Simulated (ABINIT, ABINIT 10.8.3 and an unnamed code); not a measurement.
# CrF6 (R-3): Bethe-Salpeter spectra with ABINIT

Wanted: excitons and ε₂ of CrF6 (R-3), with cost.

Calculated with ABINIT 10.8.3 and the unnamed code; PBEsol and many-body steps on it, plane waves.

## Step 1: Starting point

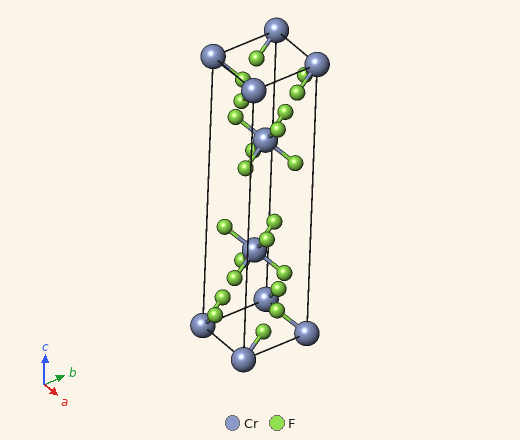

The starting structure, seen slightly off an axis (chromium light blue, fluorine green). This picture shows the conventional cell, with its axes. Some periodic images of atoms are drawn too.

The cell and positions are those that the Materials Project relaxed with its own functionals (PBE, PBE+U or r2SCAN), kept fixed.

## Step 2: Empty states on the mesh, 2×2×2 mesh, 76 bands

This step: ABINIT 10.8.3; DFT, PBEsol, plane waves, norm-conserving pseudopotentials.

The sums over transitions need many empty states on a uniform mesh; this step solves for them.

run.abi reads:

```
acell 3*1.0 Angstrom
rprim 
  2.402403871812 1.387028522093 4.369215055800
  -2.402403871812 1.387028522093 4.369215055800
  0.000000000000 -2.774057044186 4.369215055800
ntypat 2
znucl 24 9
natom 7
typat 1 2 2 2 2 2 2
xred 
  0.000000000000 0.000000000000 0.000000000000
  0.368598720000 0.081843300000 0.779004130000
  0.081843300000 0.779004130000 0.368598720000
  0.220995870000 0.631401280000 0.918156700000
  0.918156700000 0.220995870000 0.631401280000
  0.631401280000 0.918156700000 0.220995870000
  0.779004130000 0.368598720000 0.081843300000
pp_dirpath "pseudos"
pseudos "Cr.upf, F.upf"
ecut 43
ngkpt 2 2 2
nshiftk 1
shiftk 0 0 0
kptopt 1
chksymbreak 0
iscf -2
irdden 1
istwfk *1
nband 76
nbdbuf 6
tolwfr 1e-09
nstep 60
prtvol 0
indata_prefix "in"
outdata_prefix "out"
tmpdata_prefix "tmp"
```

Run with:

```bash
OMP_NUM_THREADS=1 mpirun -n 4 abinit run.abi > log
```

Numbers of over 12 decimals in the logs are rounded to 6 here.

Output:

```text
.Version 10.8.3 of ABINIT. v10.8.2 released Aug 2026.

 Symmetries : space group R-3 (#148); Bravais hR (rhombohedral)
[... echo of the input left out ...]
== DATASET  1 ==================================================================
-   mpi_nproc: 4, omp_nthreads: 1 (-1 if OMP is not activated)

--- !DatasetInfo
iteration_state: {dtset: 1, }
dimensions: {natom: 7, nkpt: 4, mband: 76, nsppol: 1, nspinor: 1, nspden: 1, mpw: 7993, }
cutoff_energies: {ecut:  43.0, pawecutdg:  -1.0, }
[...]
1.07281    1.07281    1.07362    1.07362    1.08190    1.12251    1.14362    1.14362
   1.14811    1.18999    1.18999    1.20572    1.22679    1.22679    1.22707    1.22707
   1.33671    1.35654    1.35672    1.36480
 prteigrs : prtvol=0 or 1, do not print more k-points.

== END DATASET(S) ==============================================================
================================================================================

 -outvars: echo values of variables after computation  --------
            nband          76
             nkpt           4
          spgroup         148
 [... the other variables as echoed above ...]

 Calculation completed.
```

Elapsed: 17 s, on 4 MPI ranks of Arm Neoverse V1, shared host; peak memory 0.43 GiB.

This step gave:

* gap: 1.937 eV
* k of the valence top: 0.5, 0.5, 0
* k of the conduction bottom: 0, 0, 0
* least direct gap: 1.992 eV
* k points computed: 4
* lowest point of the top converged band, above the valence top: 35.94 eV

On this mesh the gap is 1.937 eV.

The density comes from a self-consistent run that is not shown.

## Step 3: Screening, 2×2×2 mesh, 70 bands, screening to 98 eV

The RPA dielectric matrix is built and inverted for each q.

This step: RPA screening on PBEsol, plane waves, norm-conserving pseudopotentials.

run.abi, as its differences from that of step 2:

```diff
@@ -25,10 +25,11 @@
 chksymbreak 0
-iscf -2
-irdden 1
 istwfk *1
-nband 76
-nbdbuf 6
-tolwfr 1e-09
-nstep 60
-prtvol 0
+occopt 1
+irdwfk 1
+optdriver 3
+nband 70
+ecuteps 3.6
+inclvkb 2
+awtr 1
+symchi 1
 indata_prefix "in"
```

Output:

```text
.Version 10.8.3 of ABINIT. v10.8.2 released Aug 2026.

 Symmetries : space group R-3 (#148); Bravais hR (rhombohedral)
[... echo of the input left out ...]
== DATASET  1 ==================================================================
-   mpi_nproc: 4, omp_nthreads: 1 (-1 if OMP is not activated)

--- !DatasetInfo
iteration_state: {dtset: 1, }
dimensions: {natom: 7, nkpt: 4, mband: 70, nsppol: 1, nspinor: 1, nspden: 1, mpw: 7993, }
cutoff_energies: {ecut:  43.0, pawecutdg:  -1.0, }
[...]
--------------------------------------------------------------------------------
[... chi0 elements left out ...]
 For q-point:  0.000010 0.000020 0.000030
  dielectric constant =   3.3783
  dielectric constant without local fields =   6.2296

  Average fulfillment of the sum rule on Im[epsilon] for q-point    1 :     25.53  [%]
[... wings left out ...]
  q-point number  2        q = ( 0.500000, 0.000000, 0.000000) [r.l.u.]
--------------------------------------------------------------------------------
[... chi0 elements left out ...]
  Average fulfillment of the sum rule on Im[epsilon] for q-point    2 :     31.79  [%]

 [... 2 further q-points ...]
```

The job ended after 16 s (4 MPI ranks; peak memory 1.2 GiB).

Numbers from this step:

```
ε∞ with local fields, on this mesh, along the program's q direction : 3.378
the same without local fields                                       : 6.230
plasma frequency                                                    : 29.73 eV
plane waves in the screening matrix                                 : 193
```

Local fields lower ε∞ by 46 %. On a Γ-centred mesh this coarse the value itself is usually too large, while a short band sum pulls it down.

## Step 4: Self-energy, 2×2×2 mesh, 70 bands, screening to 98 eV

The self-energy is evaluated for the states that the input lists, and the levels follow from it, in one-shot runs by the linearised quasiparticle equation.

This step: G0W0 on PBEsol, plane waves, norm-conserving pseudopotentials.

run.abi, as its differences from that of step 3:

```diff
@@ -28,8 +28,17 @@
 irdwfk 1
-optdriver 3
+optdriver 4
 nband 70
+gwcalctyp 0
+ecutsigx 43
+symsigma 1
+nkptgw 2
+kptgw 
+  0.5000000000 0.5000000000 0.0000000000
+  0.0000000000 0.0000000000 0.0000000000
+bdgw 
+  27 30
+  27 31
 ecuteps 3.6
-inclvkb 2
-awtr 1
-symchi 1
+irdscr 1
+ppmodel 1
 indata_prefix "in"
```

Output:

```text
.Version 10.8.3 of ABINIT. v10.8.2 released Aug 2026.

 Symmetries : space group R-3 (#148); Bravais hR (rhombohedral)
[... echo of the input left out ...]
== DATASET  1 ==================================================================
-   mpi_nproc: 4, omp_nthreads: 1 (-1 if OMP is not activated)

--- !DatasetInfo
iteration_state: {dtset: 1, }
dimensions: {natom: 7, nkpt: 4, mband: 70, nsppol: 1, nspinor: 1, nspden: 1, mpw: 7993, }
cutoff_energies: {ecut:  43.0, pawecutdg:  -1.0, }
[...]
Band     E0 <VxcDFT>   SigX SigC(E0)      Z dSigC/dE  Sig(E)    E-E0       E
[...]
30  -0.418 -25.180 -19.048  -2.587   0.742  -0.347 -22.549   2.631   2.213
       31  -0.418 -25.180 -19.048  -2.587   0.742  -0.347 -22.549   2.631   2.213

== END DATASET(S) ==============================================================
================================================================================

 -outvars: echo values of variables after computation  --------
           etotal      0.0000000000E+00
            nband          70
             nkpt           4
          spgroup         148
 [... the other variables as echoed above ...]

 Calculation completed.
```

Elapsed: 5.8 s, on 4 MPI ranks; peak memory 0.98 GiB.

Numbers from this step:

```yaml
g0w0_gap_on_the_points_computed: 4.959 eV
starting_gap_on_the_mesh: 1.937 eV
k_of_the_valence_top: 0.5, 0.5, 0
k_of_the_conduction_bottom: 0, 0, 0
least_direct_g0w0_gap_on_the_computed_points: 4.996 eV
```

The gap on the mesh goes from 1.94 eV to 4.96 eV, a correction of +3.02 eV.

The gap opens by 3.022 eV; the next steps shift the empty bands rigidly by 3.022 eV.

## Step 5: Excitons

Light makes an electron and a hole together. The Bethe-Salpeter equation adds their screened attraction and their exchange, in a window of bands around the gap.

This step: Bethe-Salpeter equation on PBEsol with a scissors shift, plane waves, norm-conserving pseudopotentials.

run.abi, as its differences from that of step 4:

```diff
@@ -28,17 +28,17 @@
 irdwfk 1
-optdriver 4
-nband 70
-gwcalctyp 0
-ecutsigx 43
-symsigma 1
-nkptgw 2
-kptgw 
-  0.5000000000 0.5000000000 0.0000000000
-  0.0000000000 0.0000000000 0.0000000000
-bdgw 
-  27 30
-  27 31
+optdriver 99
+bs_calctype 1
+mbpt_sciss 3.022 eV
+bs_loband 11
+nband 33
+bs_exchange_term 1
+bs_coulomb_term 11
+bs_coupling 0
+bs_algorithm 1
+bs_freq_mesh 0 11 0.1 eV
+zcut 0.15 eV
 ecuteps 3.6
+ecutwfn 21.5
+inclvkb 2
 irdscr 1
-ppmodel 1
 indata_prefix "in"
```

Output:

```text
.Version 10.8.3 of ABINIT. v10.8.2 released Aug 2026.

 Symmetries : space group R-3 (#148); Bravais hR (rhombohedral)
[... echo of the input left out ...]
== DATASET  1 ==================================================================
-   mpi_nproc: 4, omp_nthreads: 1 (-1 if OMP is not activated)

--- !DatasetInfo
iteration_state: {dtset: 1, }
dimensions: {natom: 7, nkpt: 4, mband: 33, nsppol: 1, nspinor: 1, nspden: 1, mpw: 2813, }
cutoff_energies: {ecut:  21.5, pawecutdg:  -1.0, }
electrons: {nelect:   5.60000000E+01, charge:   0.00000000E+00, occopt:   1.00000000E+00, tsmear:   1.00000000E-02, }

 Exciton: Calculation of dielectric properties by solving the Bethe-Salpeter equation
 in frequency domain and reciprocal space on a transitions basis set.
 Based on a program developed by L. Reining, V. Olevano, F. Sottile,
 S. Albrecht, and G. Onida. Incorporated in ABINIT by M. Giantomassi.

.Using double precision arithmetic ; gwpc =  8

[... cell and pseudopotentials left out ...]
--------------------------------------------------------------------------------

 ==== K-mesh for the wavefunctions ====
 Number of points in the irreducible wedge :     4
[... list of points left out ...]
 Together with  6 symmetry operations and time-reversal symmetry
 yields     8 points in the full Brillouin Zone.

 ==== Q-mesh for the screening function ====
 Number of points in the irreducible wedge :     4
[... list of points left out ...]
 Together with  6 symmetry operations and time-reversal symmetry
 yields     8 points in the full Brillouin Zone.

 vcoul_init : cutoff-mode = AUXILIARY_FUNCTION
 q-points for optical limit:   1
     1)      0.000010    0.000020    0.000030
 setmesh: FFT mesh size selected  =    30x   30x   30
          total number of points  =        27000

 ==== Fundamental parameters for the solution of the Bethe-Salpeter equation: ====
 Algorithm: Direct diagonalization.
 Dimension of the v, W matrices,  npweps  = 193
 Cutoff for the wavefunctions,    npwwfn  = 2813
 Number of k-points in the IBZ,   nkibz   = 4
 Highest empty band included,     nband   = 33
 === Spin UP ===
 Number of resonant transitions          720
 Lowest occupied state                   11
 Highest occupied state                  28
 Lowest unoccupied state                 29
 Highest unoccupied state                33
 Minimum frequency [eV]           Emin    =   0.00
 Maximum frequency [eV]           Emax    =  11.00
 Frequency step [eV]              dE      =   0.10
 Lorentzian broadening [eV]       eta     =   0.15
 RPA L0 with KS energies and KS wavefunctions
 Scissors operator energy [eV] =          3.02
 Local fields effects (v term) included
 Excitonic effects (W term) included
 Full W_GG' included
 W is read from an external SCR file
 Resonant-only calculation (Hermitian case)

 Calculating epsilon_Macro(q-->0,w), along the following directions:
 q = (  1.192823  0.000000  0.000000) [r.l.u.]
 q = (  0.000000  1.192823  0.000000) [r.l.u.]
 q = (  0.000000  0.000000  1.192823) [r.l.u.]
 q = (  0.722545 -0.722545  0.000000) [r.l.u.]
 q = (  0.417162  0.417162 -0.834323) [r.l.u.]
 q = (  1.314082  1.314082  1.314082) [r.l.u.]
 Number of electrons calculated from density =   55.9488; Expected =   56.0000
 average of density, n =  0.094909
 r_s =    1.3600
 omega_plasma =   29.7173 [eV]

. Writing resonant excitonic Hamiltonian on file out_BSR; file size=   0.00 [Gb].
 Direct diagonalization of the resonant excitonic Hamiltonian, Matrix size= 720
. Using LAPACK sequential version.
 Excitonic eigenvalues in eV up to n=   32
   1.97308   2.04177   2.04426   2.05246   2.06983   2.08428   2.09452   2.53643
   2.54876   2.62649   2.67394   2.68377   2.68591   2.69903   2.73003   2.73584
   2.74883   2.75078   2.77351   2.81789   2.84375   2.85338   3.47943   3.49158
   3.52478   3.68876   3.69300   3.90704   3.91448   3.91899   3.99645   4.03247

 First excitonic eigenvalue=    1.97 [eV]
 Last  excitonic eigenvalue=   32.48 [eV]

 GW  direct gap       5.01  0.00 [eV]
 EXC direct gap       1.97  0.00 [eV]
 EXC binding energy   3.04  0.00 [eV]

 Excitonic eigenvalues up to the GW energy gap [eV]
  1 (  1.97  0.00)
  2 (  2.04  0.00)
  3 (  2.04  0.00)
  4 (  2.05  0.00)
  5 (  2.07  0.00)
  6 (  2.08  0.00)
[...]
152 (  4.98  0.00)
153 (  4.98  0.00)
154 (  5.00  0.00)

 Macroscopic dielectric function:
 omega [eV] <KS_RPA_nlf>  <GW_RPA_nlf>  <BSE>
   0.0000   5.7649   0.0000   3.4582   0.0000   2.9628   0.0000
   0.1000   5.7705   0.0170   3.4588   0.0019   2.9634   0.0018
   0.2000   5.7873   0.0343   3.4606   0.0037   2.9652   0.0037
   0.3000   5.8157   0.0522   3.4637   0.0056   2.9682   0.0055
   0.4000   5.8562   0.0711   3.4681   0.0075   2.9725   0.0075
   0.5000   5.9094   0.0913   3.4737   0.0094   2.9781   0.0094
   0.6000   5.9765   0.1133   3.4806   0.0113   2.9850   0.0115
   0.7000   6.0587   0.1377   3.4888   0.0133   2.9934   0.0136
   0.8000   6.1577   0.1652   3.4983   0.0154   3.0031   0.0159
   0.9000   6.2757   0.1966   3.5092   0.0175   3.0145   0.0184

 Writing KS-RPA macroscopic dielectric function without local fields to file: out_RPA_NLF_MDF
 Writing GW-RPA macroscopic dielectric function without local fields to file: out_GW_NLF_MDF
 Writing EXC Macroscopic dielectric function to file: out_EXC_MDF

== END DATASET(S) ==============================================================
================================================================================

 -outvars: echo values of variables after computation  --------
           etotal      0.0000000000E+00
            nband          33
             nkpt           4
          spgroup         148
 [... the other variables as echoed above ...]

 Calculation completed.
```

Elapsed: 30 s, on 4 MPI ranks; peak memory 0.52 GiB; 2 min of CPU time.

Numbers from this step:

```
direct gap of the transition levels                            : 5.014 eV
transitions in the window                                      : 720
first strong exciton (over a fiftieth of the strongest listed) : 2.052 eV
lowest state                                                   : 1.973 eV
binding of the lowest state below the direct gap               : 3.041 eV
Coulomb term of one mesh cell                                  : 1.364 eV
```

The lowest state lies at 1.973 eV, 3.041 eV under the direct gap.

Lines within 3 meV are set at the lowest of them, and the highest group, which the list may cut short, is left out; lines within 3 meV are set at the lowest of them, and the highest group, which the list may cut short, is left out. Lines of the exciton spectrum (strongest = 100):

```csv
position (eV),lines merged,"oscillator strength, relative"
1.973,1,0.9
2.042,2,0.5
2.053,1,2.9
2.070,1,0.1
2.084,1,1.5
2.095,1,0.8
2.536,1,5.3
2.549,1,4.6
2.627,1,8.2
2.674,1,29
2.684,2,47
2.699,1,100
```

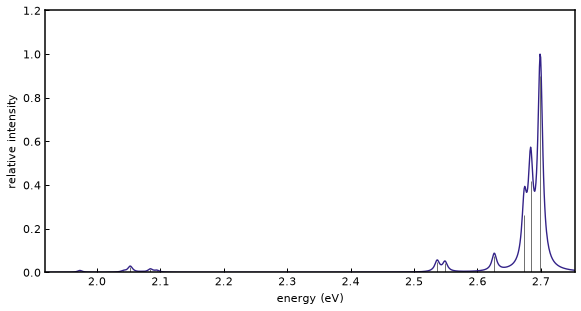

The exciton spectrum, broadened with Lorentzians of width 0.0091 eV; bars mark the lines.

The ε₂ has structure finer than the step of the table below, so its rows give means over 0.5 eV, whole bins alone (the curve runs from 0 to 10.9 eV). Peaks (eV: height): BSE 3.50: 2.41, 4.40: 3.59, 8.40: 0.762; no electron-hole interaction 5.50: 16.6, 8.90: 4.80, 10.70: 5.26; Kohn-Sham, no shift 2.50: 16.8, 5.80: 4.86, 7.70: 5.18.

Mean over the three Cartesian directions of q; broadening 0.15 eV; transition window only. Limits: finite bands, cutoff and mesh; no spin polarisation; d states lean on the start; coarse k mesh. The ε₂ by photon energy; means over each step:

```csv
photon energy (eV),BSE,no electron-hole interaction,"Kohn-Sham, no shift"
0.5,0.00943,0.00941,0.0933
1.0,0.0211,0.0197,0.241
1.5,0.0397,0.0319,0.630
2.0,0.0860,0.0476,3.27
2.5,0.379,0.0697,13.4
3.0,0.587,0.104,6.98
3.5,1.59,0.163,2.90
4.0,1.53,0.287,1.78
4.5,2.75,0.641,1.97
5.0,1.57,3.01,0.879
5.5,1.24,13.3,2.01
6.0,0.638,7.34,3.83
6.5,0.816,3.01,2.89
7.0,0.318,1.78,2.66
7.5,0.295,2.03,4.33
8.0,0.659,0.908,2.40
8.5,0.678,1.86,0.466
9.0,0.497,3.91,0.172
9.5,0.683,2.88,0.0988
10.0,0.403,2.64,0.0661
10.5,0.370,4.29,0.0479
```

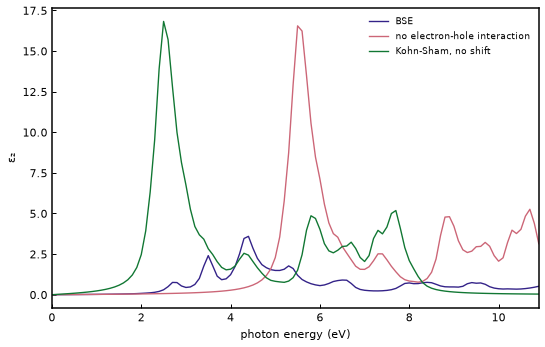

ε₂, plotted against photon energy.

## Step 6: Triplet (no exchange term)

run.abi, as its differences from that of step 5:

```diff
@@ -31,5 +31,5 @@
 mbpt_sciss 3.022 eV
-bs_loband 11
-nband 33
-bs_exchange_term 1
+bs_loband 16
+nband 31
+bs_exchange_term 0
 bs_coulomb_term 11
@@ -37,3 +37,3 @@
 bs_algorithm 1
-bs_freq_mesh 0 11 0.1 eV
+bs_freq_mesh 0 9 0.05 eV
 zcut 0.15 eV
```

Output:

```text
.Version 10.8.3 of ABINIT. v10.8.2 released Aug 2026.

 Symmetries : space group R-3 (#148); Bravais hR (rhombohedral)
[... echo of the input left out ...]
== DATASET  1 ==================================================================
-   mpi_nproc: 4, omp_nthreads: 1 (-1 if OMP is not activated)

--- !DatasetInfo
iteration_state: {dtset: 1, }
dimensions: {natom: 7, nkpt: 4, mband: 31, nsppol: 1, nspinor: 1, nspden: 1, mpw: 2813, }
cutoff_energies: {ecut:  21.5, pawecutdg:  -1.0, }
electrons: {nelect:   5.60000000E+01, charge:   0.00000000E+00, occopt:   1.00000000E+00, tsmear:   1.00000000E-02, }

 Exciton: Calculation of dielectric properties by solving the Bethe-Salpeter equation
 in frequency domain and reciprocal space on a transitions basis set.
 Based on a program developed by L. Reining, V. Olevano, F. Sottile,
 S. Albrecht, and G. Onida. Incorporated in ABINIT by M. Giantomassi.

.Using double precision arithmetic ; gwpc =  8

[... cell and pseudopotentials left out ...]
--------------------------------------------------------------------------------

 ==== K-mesh for the wavefunctions ====
 Number of points in the irreducible wedge :     4
[... list of points left out ...]
 Together with  6 symmetry operations and time-reversal symmetry
 yields     8 points in the full Brillouin Zone.

 ==== Q-mesh for the screening function ====
 Number of points in the irreducible wedge :     4
[... list of points left out ...]
 Together with  6 symmetry operations and time-reversal symmetry
 yields     8 points in the full Brillouin Zone.

 vcoul_init : cutoff-mode = AUXILIARY_FUNCTION
 q-points for optical limit:   1
     1)      0.000010    0.000020    0.000030
 setmesh: FFT mesh size selected  =    30x   30x   30
          total number of points  =        27000

[...]
average of density, n =  0.094909
 r_s =    1.3600
 omega_plasma =   29.7173 [eV]

. Writing resonant excitonic Hamiltonian on file out_BSR; file size=   0.00 [Gb].
 Direct diagonalization of the resonant excitonic Hamiltonian, Matrix size= 312
. Using LAPACK sequential version.
 Excitonic eigenvalues in eV up to n=   32
   1.72941   1.75250   1.82873   1.98065   1.99921   2.02840   2.04597   2.07287
   2.07802   2.37440   2.38838   2.43644   2.45338   2.46964   2.52432   2.57117
   2.61040   2.65304   2.68949   2.72630   2.72969   2.76587   2.78685   2.80706
   2.80999   2.81643   2.81772   3.80970   3.81505   3.81734   3.87743   3.88351

 First excitonic eigenvalue=    1.73 [eV]
 Last  excitonic eigenvalue=    7.67 [eV]

 GW  direct gap       5.01  0.00 [eV]
 EXC direct gap       1.73  0.00 [eV]
 EXC binding energy   3.28  0.00 [eV]

 Excitonic eigenvalues up to the GW energy gap [eV]
  1 (  1.73  0.00)
  2 (  1.75  0.00)
  3 (  1.83  0.00)
[...]
153 (  4.98  0.00)
154 (  5.00  0.00)

 Macroscopic dielectric function:
 omega [eV] <KS_RPA_nlf>  <GW_RPA_nlf>  <BSE>
   0.0000   4.8410   0.0000   2.8221   0.0000   5.0832   0.0000
   0.0500   4.8423   0.0082   2.8222   0.0008   5.0849   0.0102
   0.1000   4.8463   0.0164   2.8226   0.0017   5.0899   0.0205
[...]
0.4000   4.9289   0.0685   2.8309   0.0067   5.1933   0.0866
   0.4500   4.9529   0.0781   2.8332   0.0075   5.2236   0.0990

 Writing KS-RPA macroscopic dielectric function without local fields to file: out_RPA_NLF_MDF
 Writing GW-RPA macroscopic dielectric function without local fields to file: out_GW_NLF_MDF
 Writing EXC Macroscopic dielectric function to file: out_EXC_MDF

== END DATASET(S) ==============================================================
================================================================================

 -outvars: echo values of variables after computation  --------
           etotal      0.0000000000E+00
            nband          31
             nkpt           4
          spgroup         148
 [... the other variables as echoed above ...]

 Calculation completed.
```

Wall time 9.8 s (4 MPI ranks); peak memory 0.49 GiB; 39 s of CPU time.

The lowest triplet lies at 1.729 eV; without spin-orbit coupling triplets are dark, so no spectrum is read.

[end of part 1 of 3]

[Paths, hosts, dates, memory and timing lines, banners, echoed tables and standing remarks are left out of the program output.]

[Logs are printed without paths, hosts, clocks, repeated set-up lines and the standing remarks that a program may print on its own settings, such as how far it seeks lower states.]

[Runs of the session that timed out or met a known fault of the program may be left out.]

[Hosts, paths, dates, database ids (printed as entryN), source tags and the programs' standing remarks are cut or masked in the printed files.]

[G0W0 gaps are taken among the corrected bands and points alone; a level outside them can change the order at an edge.]

[Where the unnamed code stands beside ABINIT at settings called matched, ABINIT's density can come from a denser mesh and the files from another edition; pairs whose starting gaps differed by over 0.03 eV were left out, so agreement reads better than it is.]
